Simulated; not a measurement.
## Al2O3 (R-3c):V_Al-V_O, thermodynamic levels from a 80-atom cell

Wanted: the transition levels of a complex in Al2O3 (R-3c), from a cell of 80 host atoms with 1 Al and 1 O taken out.

Calculated with an electronic-structure code; place-levels on PBEsol runs: charge-transition levels and formation energies with image-charge correction and potential alignment at the atomic sites; PAW set soft_1.

**What experiment says.**

For Al2O3, alpha (corundum) (high-purity reference sample), “Multi-petahertz electron interference in Cr:Al2O3 solid-state material” (2018, pmc:5906618) quotes earlier work: band gap (optical band gap of host from absorption) 8.7 eV [literature value quoted for a high-purity sample; optical absorption edge, temperature …].

Report form: the programs' logs are mostly left out.

## (1) Set-up

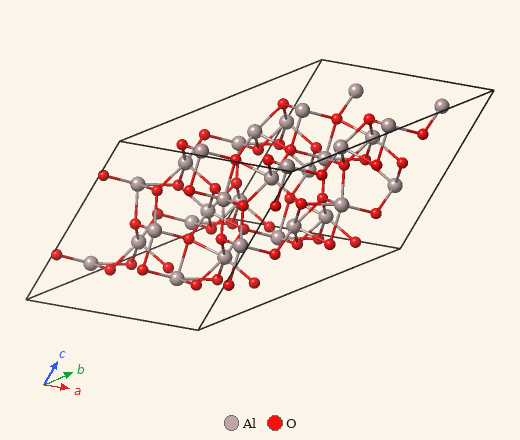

The starting structure, seen from a free direction (aluminium light grey, oxygen red). Some periodic images of atoms are drawn too.

The cell holds 78 atoms: 31 Al and 47 O. Cell: a = 10.278 Å, b = 10.278 Å, c = 10.278 Å, α = 55.3°, β = 55.3°, γ = 55.3°. It derives from Al2O3 (space group R-3c). Nearest the centre at fractional (0.526, 0.352, 0.449): O17 at 2.13 Å, O46 at 2.19 Å, Al51 at 2.24 Å, O19 at 2.24 Å, O25 at 2.24 Å, Al40 at 2.47 Å, Al52 at 2.69 Å, O15 at 2.75 Å.

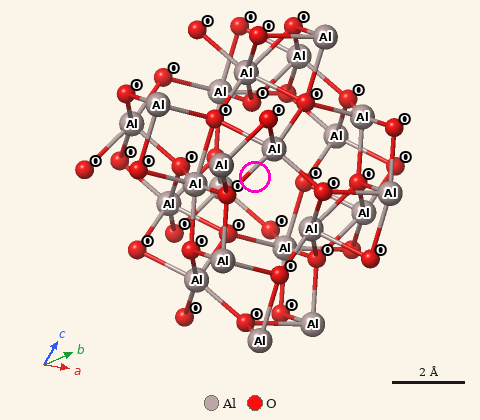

The atoms within 5 Å of the centre. A ring marks the centre wherever it is empty.

Structure file:

Known beforehand: the electronic dielectric constant, (3.29, 3.29, 3.26), and the static one, (9.66, 9.66, 11.75), from a response run on this crystal (DFPT, PBEsol) at that run's own cell.

The cell's shortest repeat is 9.5 Å.

## (2) The runs of each charge state

Levels follow from differences of total energies between charge states, each relaxed by itself.

Each atom starts 0.05 Å or so off its site in a random direction. Forces are taken at one point at (¼, ¼, ¼). The cell holds 2 electrons more than the neutral one, with a uniform background that keeps it neutral on the whole. The electron count is odd, so at least one spin is unpaired; this run locks the moment at 1 μB.

The sampling was tested on the host first: at the k-points planned (1x1x1 shifted 0.25 0.25 0.25) its energy lies 0.004 eV an atom from the dense-mesh value, under the bound of 0.02 eV set for this test; that bounds the host's error, not the defect's.

One of the inputs; charge, spin and start change from state to state.

qm2_M1.relax/input.yaml reads:

```yaml
crystal:
  lattice:
    - [2.38665266, 1.37793456, 4.33762254]
    - [-2.38665266, 1.37793456, 4.33762254]
    - [0.0, -2.75586912, 4.33762254]
  atoms:
    - { symbol: Al, position: [0.6479532, 0.6479532, 0.6479532] }
    - { symbol: Al, position: [0.8520468, 0.8520468, 0.8520468] }
    - { symbol: Al, position: [0.1479532, 0.1479532, 0.1479532] }
    - { symbol: Al, position: [0.3520468, 0.3520468, 0.3520468] }
    - { symbol: O, position: [0.44416831, 0.05583169, 0.75] }
    - { symbol: O, position: [0.94416831, 0.25, 0.55583169] }
    - { symbol: O, position: [0.05583169, 0.75, 0.44416831] }
    - { symbol: O, position: [0.75, 0.44416831, 0.05583169] }
    - { symbol: O, position: [0.25, 0.55583169, 0.94416831] }
    - { symbol: O, position: [0.55583169, 0.94416831, 0.25] }
  supercell: [2, 2, 2]
  defects: [{ vacancy: 1 }, { vacancy: 48 }]
total_charge: -2
basis:
  ecutwfc: 420
  xc_grid: 2
hamiltonian:
  xc: pbesol
  pseudopotentials: { kind: paw, paw: { folder: soft_1 }, xc_functional: pbe }
kpoints:
  mp_grid: { grid: [1, 1, 1], shift: [0.25, 0.25, 0.25] }
magnetization:
  spin_polarized: true
  initial_magnetization: 1
  spin_locking: { lock_magnetization: hard }
scf:
  occupations: { method: fixed }
  max_iter: 80
output:
  forces: true
  charged_corrections:
    epsilon: [3.29, 3.29, 3.26]
    static_epsilon: [9.66, 9.66, 11.75]
    defect_position: [0.525512, 0.35197, 0.449054]
relax:
  f_tol: 0.02
  max_steps: 80
  random_displacement: { amplitude: 0.05, seed: 3600 }
checkpoint:
  write: "../qm2_M1.relax.run"
  compress: false
  write_wavefunctions: true
  write_every: 100000
```

Run with:

```sh
$ dft run input.yaml --threads 4 --pin off --max-ram 7536MiB --backend cpu --events-out ev --progress --plain --runs-dir out
```

The relaxed structure is kept and the sampling changed to a 2×2×2 shifted mesh.

The run of this state that the levels use, under PBEsol:

qm2_M1.point/input.yaml reads:

```yaml
crystal:
  checkpoint: "../qm2_M1.relax.run"
  host: checkpoint
total_charge: -2
basis:
  ecutwfc: 420
  xc_grid: 2
hamiltonian:
  xc: pbesol
  pseudopotentials: { kind: paw, paw: { folder: soft_1 }, xc_functional: pbe }
kpoints:
  mp_grid: { grid: [2, 2, 2], shift: [0.5, 0.5, 0.5] }
magnetization:
  spin_polarized: true
  initial_magnetization: 1
  spin_locking: { lock_magnetization: hard }
scf:
  occupations: { method: fermi_dirac, width: 0.01 }
  max_iter: 80
output:
  forces: true
  eigenvalues: true
  charged_corrections:
    epsilon: [3.29, 3.29, 3.26]
    static_epsilon: [9.66, 9.66, 11.75]
    defect_position: [0.525512, 0.35197, 0.449054]
  eigenstates: { localisation: true }
  populations: true
  efg: {}
  band_densities: [{ bands: [v1, v1] }, { bands: [c1, c1] }]
  write_density: true
  write_potential: true
  volumetric_format: npy
  elf: true
checkpoint:
  read: "../qm2_M1.relax.run"
  write: "../qm2_M1.point.run"
  compress: false
  write_wavefunctions: false
  write_every: 100000
```

Relaxations under PBEsol at one point at (¼, ¼, ¼); times on 4 threads of Arm Neoverse N1, shared host:

```
charge  moment (μB)  occupations    outcome  steps  largest displacement against the far atoms (Å)     time
    −2            1        fixed  converged      6                                            0.22  2.7 min
    −1            0        fixed  converged      6                                            0.27     86 s
    −1            2        fixed  converged      7                                            0.20  4.8 min
     0            1        fixed  converged      7                                            0.26    5 min
    +1            0        fixed  converged      6                                            0.26  2.2 min
    +1            2        fixed  converged      7                                            0.26  5.1 min
```

Single points under PBEsol at a 2×2×2 shifted mesh; times on 4 threads of Arm Neoverse N1, shared host:

```csv
charge,moment (μB),occupations,outcome,time
−2,1,fermi-dirac,converged,4.5 min
−1,0,fermi-dirac,converged,1.8 min
−1,2,fermi-dirac,converged,5.4 min
0,1,fermi-dirac,converged,4.7 min
+1,0,fermi-dirac,converged,2.4 min
+1,2,fermi-dirac,converged,5.7 min
```

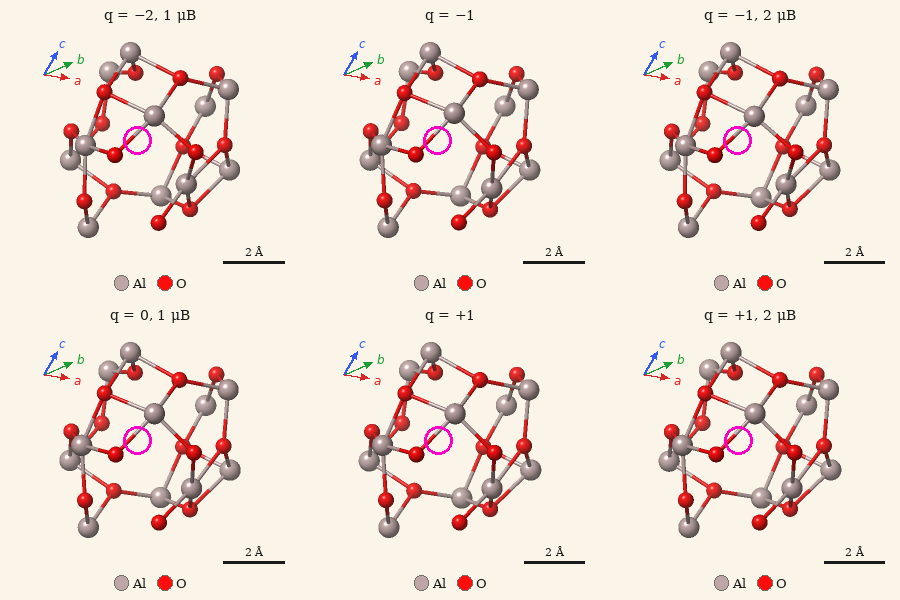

The structures near the centre after relaxation with PBEsol, by charge. A ring marks the centre wherever it is empty.

Distances (Å) from the ideal centre to the nearest atoms after relaxation with PBEsol:

```
charge  moment (μB)       1.       2.       3.      4.      5.       6.
    −2            1  Al 2.24   O 2.25   O 2.30  O 2.36  O 2.37  Al 2.49
    −1            0   O 2.25   O 2.27  Al 2.34  O 2.37  O 2.37   O 2.65
    −1            2   O 2.23  Al 2.24   O 2.30  O 2.38  O 2.39  Al 2.50
     0            1   O 2.24   O 2.27  Al 2.35  O 2.38  O 2.39   O 2.66
    +1            0   O 2.24   O 2.29  Al 2.36  O 2.39  O 2.39   O 2.65
    +1            2   O 2.25   O 2.28  Al 2.36  O 2.39  O 2.40   O 2.65
```

## (3) Levels against the band edges, PBEsol

A charged cell interacts with its images and the background, and its potential has another zero than the host's. place-levels removes the first by a point-charge model, screened by the static dielectric constant since the ions have relaxed around the charge, and the second by comparing potentials at atoms far from the defect.

The host is a run of the defect-free crystal in the same cutoffs, grids and k-points, so that basis and sampling errors cancel in part in the differences. The host is run in a cell of 10 atoms on a matching mesh. Its band edges are searched through the zone by a band path, so the gap is smaller than, or equal to, that on the mesh. Chemical potentials are energies per atom of Al (fcc) and O (O2 molecule), run with the same functional and cutoff.

levels.point.yaml reads:

```yaml
host:
  run: host.point.run
states: [qm2_M1.point.run, qm1.point.run, qm1_M2.point.run, q0_M1.point.run, qp1.point.run, qp1_M2.point.run]
geometry_from:
  qm2_M1.point.run: qm2_M1.relax.run
  qm1.point.run: qm1.relax.run
  qm1_M2.point.run: qm1_M2.relax.run
  q0_M1.point.run: q0_M1.relax.run
  qp1.point.run: qp1.relax.run
  qp1_M2.point.run: qp1_M2.relax.run
  host.point.run: host.relax.run
chemical_potentials:
  Al:
    energy: -524.554572
    dataset: <sha256 of the dataset>
  O:
    energy: -558.291301
    dataset: <sha256 of the dataset>
epsilon: [3.29, 3.29, 3.26]
static_epsilon: [9.66, 9.66, 11.75]
vertical:
  - { from: qm2_M1.point.run, to: qm2_M1.point_neutral.run }
  - { from: qm1.point.run, to: qm1.point_neutral.run }
  - { from: qm1_M2.point.run, to: qm1_M2.point_neutral.run }
  - { from: qp1.point.run, to: qp1.point_neutral.run }
  - { from: qp1_M2.point.run, to: qp1_M2.point_neutral.run }
```

Run with:

```sh
$ dft place-levels levels.point.yaml -- --threads 4 --pin off --max-ram 7536MiB
```

Elapsed: 1.1 s, on 4 threads of Arm Neoverse N1, shared host.

Levels between the charges placed, in eV above the valence top:

|  | gap (eV) | (+1/0) | (0/−1) | (−1/−2) |
| --- | --- | --- | --- | --- |
| PBEsol | 6.04 | 0.28 | 0.92 | 4.27 |

Corrections by state:

| charge | moment (μB) | image terms and alignment (eV) | band filling (eV) | ε used | over the lowest of its charge, as the program ranks them, band filling apart (eV) |
| --- | --- | --- | --- | --- | --- |
| +1 | 2.0 | -0.262 | - | principal values (9.66, 9.66, 11.75) | 0.000 |
| 0 | 1.0 | 0.000 | - | - | 0.000 |
| −1 | 0.0 | 0.640 | - | principal values (9.66, 9.66, 11.75) | 0.000 |
| −2 | 1.0 | 1.687 | - | principal values (9.66, 9.66, 11.75) | 0.000 |
| +1 | 0.0 | -0.278 | - | principal values (9.66, 9.66, 11.75) | 0.184 |
| −1 | 2.0 | 0.650 | - | principal values (9.66, 9.66, 11.75) | 2.974 |

The charged structures listed were also run neutral, and place-levels reads from each pair, by the potential or the spins, how wide the charge is by which they differ; that can be the carrier of either run.

```csv
charge,rms radius (Å),spread where it is widest against the cell (Å),wide from (Å),reading
+1,3.0,1.98,1.36,wide
−1,3.0,2.13,1.36,wide
−2,2.9,1.82,1.36,wide
```

The neutral runs of these pairs need not share the spin of the lowest neutral state, and very wide values only mean spread over the cell.

From the program's caveats on the states, each cut to its opening words:

- charge +1 (2 μB): it parts from the run at its places by a charge that spreads by about 2 Å along one vector (1.4 Å or more is wide), by its potential at epsilon [3.29, 3.29, [...]
- charge +1 (2 μB), +1: its displacements don't fall off away from the defect: farther atoms stand 0.029 Å off the host's places
- charge 0 (1 μB): its displacements don't fall off away from the defect: farther atoms stand 0.03 Å off the host's places
- charge −1: it parts from the run at its places by a charge that spreads by about 2.1 Å along one vector (1.4 Å or more is wide), by its potential at epsilon [3.29, 3.29, [...]
- charge −1: its displacements don't fall off away from the defect: farther atoms stand 0.032 Å off the host's places
- charge −2 (1 μB): it parts from the run at its places by a charge that spreads by about 1.8 Å along one vector (1.4 Å or more is wide), by its potential at epsilon [3.29, 3.29, [...]
- charge −2 (1 μB): its displacements don't fall off away from the defect: farther atoms stand 0.02 Å off the host's places
- charge +1: it parts from the run at its places by a charge that spreads by about 2.3 Å along one vector (1.4 Å or more is wide), by its potential at epsilon [3.29, 3.29, [...]
- charge −1 (2 μB): its displacements don't fall off away from the defect: farther atoms stand 0.018 Å off the host's places
- charge −1 (2 μB): its moments are held at its close (magnetization.spin_locking), by a field of 1.316 eV a Bohr magneton, and its energy and levels are of the state that this [...]

The host's formation energy from the elements is -3.093 eV per atom; it sets how far the chemical potentials can move.

Limit set by the element alone; other compounds of these elements are not counted. Chemical potentials from the elements' reference states: Al 0.00 eV, O -5.15 eV. Formation energy by charge state (Al-rich; gap 6.04 eV):

| charge | at valence top (eV) | at conduction bottom (eV) | correction included (eV) |
| --- | --- | --- | --- |
| +1 | 6.99 | 13.03 | -0.26 |
| 0 | 7.28 | 7.28 | 0.00 |
| −1 | 8.20 | 2.16 | 0.64 |
| −2 | 12.47 | 0.39 | 1.69 |

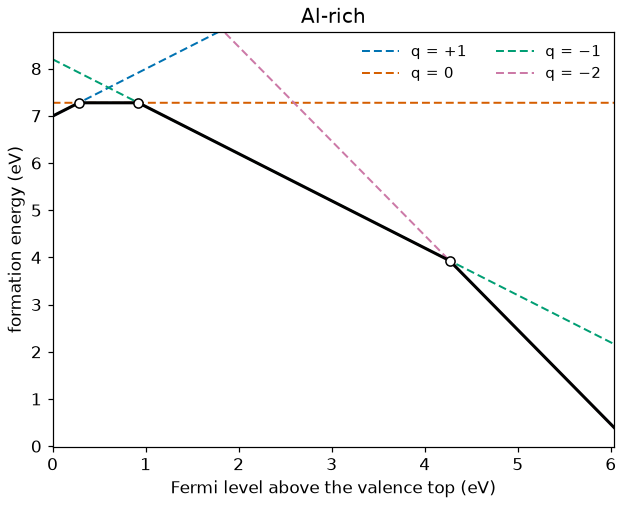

Formation energy against Fermi level; the thick line follows the lowest charge state and circles mark the transition levels.

Limit set by the element alone; other compounds of these elements are not counted. Chemical potentials from the elements' reference states: O 0.00 eV, Al -7.73 eV. Formation energy by charge state (O-rich; gap 6.04 eV):

| charge | at valence top (eV) | at conduction bottom (eV) | correction included (eV) |
| --- | --- | --- | --- |
| +1 | 4.41 | 10.45 | -0.26 |
| 0 | 4.70 | 4.70 | 0.00 |
| −1 | 5.62 | -0.42 | 0.64 |
| −2 | 9.89 | -2.19 | 1.69 |

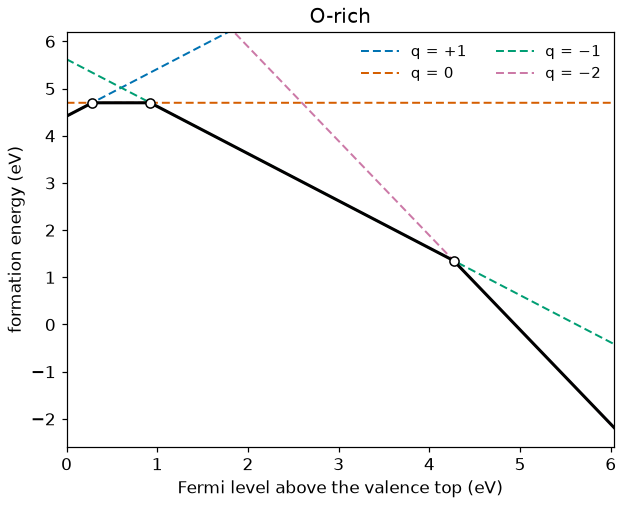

Formation energy against Fermi level; the thick line follows the lowest charge state and circles mark the transition levels.

Charge transition levels, in eV, zero at the valence-band top of the host:

|  | conduction bottom | valence top |
| --- | --- | --- |
| V_Al-V_O | 6.04 | 0.00 |

|  | level | energy (eV) |
| --- | --- | --- |
| V_Al-V_O | (+1/0) | 0.28 |
| V_Al-V_O | (0/−1) | 0.92 |
| V_Al-V_O | (−1/−2) | 4.27 |

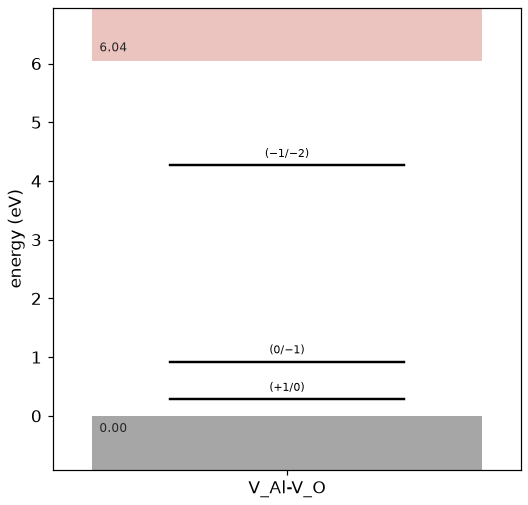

Charge transition levels. Shaded: valence and conduction bands.

## (4) Effect of the sampling

The relaxations' own energies give the levels at their sampling, for comparison.

levels.relax_mesh.yaml reads:

```yaml
host:
  run: host.relax.run
states: [qm2_M1.relax.run, qm1.relax.run, qm1_M2.relax.run, q0_M1.relax.run, qp1.relax.run, qp1_M2.relax.run]
chemical_potentials:
  Al:
    energy: -524.554572
    dataset: <sha256 of the dataset>
  O:
    energy: -558.291301
    dataset: <sha256 of the dataset>
```

Run with:

```sh
$ dft place-levels levels.relax_mesh.yaml -- --threads 4 --pin off --max-ram 7536MiB
```

Wall time 0.29 s (4 threads).

Levels between neighbouring charges, in eV above the valence top:

|  | gap (eV) | (+1/0) | (0/−1) | (−1/−2) |
| --- | --- | --- | --- | --- |
| one point at (¼, ¼, ¼) | 6.04 | 0.26 | 0.97 | 4.20 |
| a 2×2×2 shifted mesh | 6.04 | 0.28 | 0.92 | 4.27 |

Going from one point at (¼, ¼, ¼) to a 2×2×2 shifted mesh moves the levels that carry no band-filling term by up to 0.06 eV and formation energies against the elements by up to 0.07 eV.

## (5) Summary of results

```
gap of the host                                                          : 6.04 eV (PBEsol)
level (plus 1/0)                                                         : 0.28 eV above the valence top
level (0/minus 1)                                                        : 0.92 eV above the valence top
level (minus 1/minus 2)                                                  : 4.27 eV above the valence top
lowest of the charges placed, just above the valence top (0.02 eV)       : +1
lowest of the charges placed, just below the conduction bottom (0.02 eV) : −2
lowest formation energy at mid-gap of the charges run, Al-rich           : 5.18 eV
lowest formation energy at mid-gap of the charges run, O-rich            : 2.60 eV
```

What this shows: Of the charges placed (−2, −1, 0 and +1), the lowest changes at 0.28 eV (+1/0), 0.92 eV (0/−1) and 4.27 eV (−1/−2) above the valence top, in a gap of 6.04 eV. Charges above +1 and below −2 were not placed, so these runs say nothing of levels that involve them. States placed: +1 at 2 μB and 0 μB; 0 at 1 μB; −1 at 0 μB and 2 μB; −2 at 1 μB. Other spin states or structures, where not listed, weren't placed. Corrections reach 1.7 eV, so the cell is small for these charges and their levels are rough. Going from one point at (¼, ¼, ¼) to a 2×2×2 shifted mesh moves the levels that carry no band-filling term by up to 0.06 eV and formation energies against the elements by up to 0.07 eV. Keep in mind: PBEsol makes the gap too small and tends to spread out bound carriers; where a gas molecule sets a chemical potential or the host's formation energy, its binding is uncorrected.

Computed beside measured:

| quantity | measured | PBEsol |
| --- | --- | --- |
| band gap (least gap of the host; the measured gap is an optical one, which needn't be the least gap) (eV) | 8.7 | 6.04 (-2.66 eV) |

Measured values from pmc:5906618 (2018).

**Verdict.** The band gap is off by -2.66 eV: a clear miss. Local and semilocal functionals usually give gaps below the measured ones. An optical gap can lie under the band gap by the exciton's binding. Zero-point and thermal motion shift the measured gap.

[Logs are printed without paths, hosts, clocks, repeated set-up lines and the standing remarks that a program may print on its own settings, such as how far it seeks lower states.]

[Hosts, paths, dates, database ids (printed as entryN), source tags and the programs' standing remarks are cut or masked in the printed files.]

[Where a table of states has a column of steps, it counts the stored structures, which are thinned; the runs took as many ionic steps or more.]

[A defect's name tells the site on which it was built; relaxed atoms can leave that site.]

[For some hosts the program warned that the k-mesh of the response run may be too coarse for force constants and the static dielectric constant; such warnings are not shown here.]
